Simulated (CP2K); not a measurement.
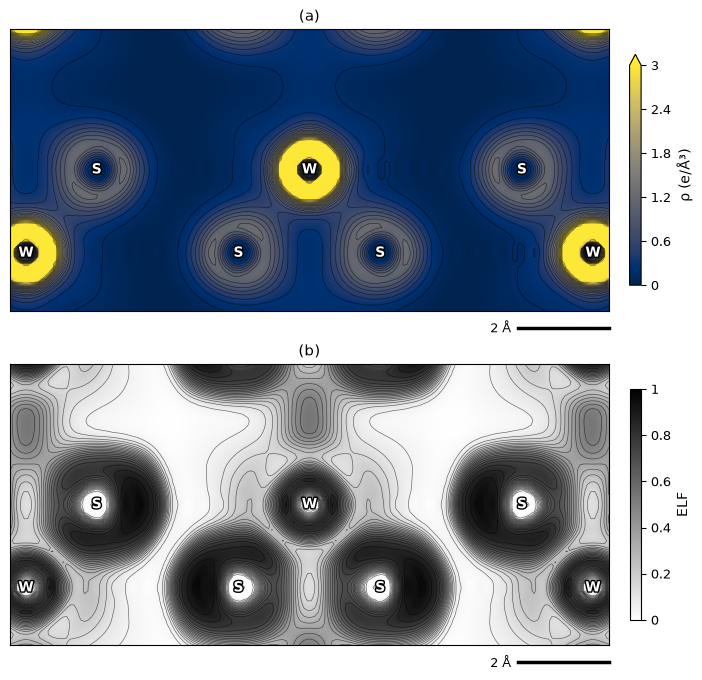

Figure 1: WS2. (a) valence charge density (pseudo); (b) ELF on the (110) plane of the conventional cell.

Space group P6₃/mmc; not relaxed (largest force 0.4 eV/Å); computed pressure about −11 GPa in this cell.

Method: Kohn-Sham DFT of a periodic cell, LDA, GTH-PADE with SR-DZVP basis in CP2K.

Core electrons are replaced by pseudopotentials, and the valence fields are smoothed inside the atomic spheres.

What do the fields say about this system?

The section cuts through W and S sites.
W–S (2.41 Å): the density is about 0.61 e/Å³ at the midpoint; the ELF peaks at about 0.85 in the valence shell of S, 0.8 Å from its nucleus, and is about 0.50 at the midpoint.
Between the atoms the lowest density in this plane is 0.008 e/Å³.
The features right at W lie inside the core regions, where the map follows smoothed inner orbitals and isn't to be read closely.

Timing: the LDA single point behind this (6 atoms in its input) needed 16 s of wall time on 4 MPI ranks of Arm Neoverse V1. Command: `OMP_NUM_THREADS=1 mpirun -n 4 cp2k.psmp -i ws2_scf.inp -o ws2_scf.out`. The host was shared with other jobs.
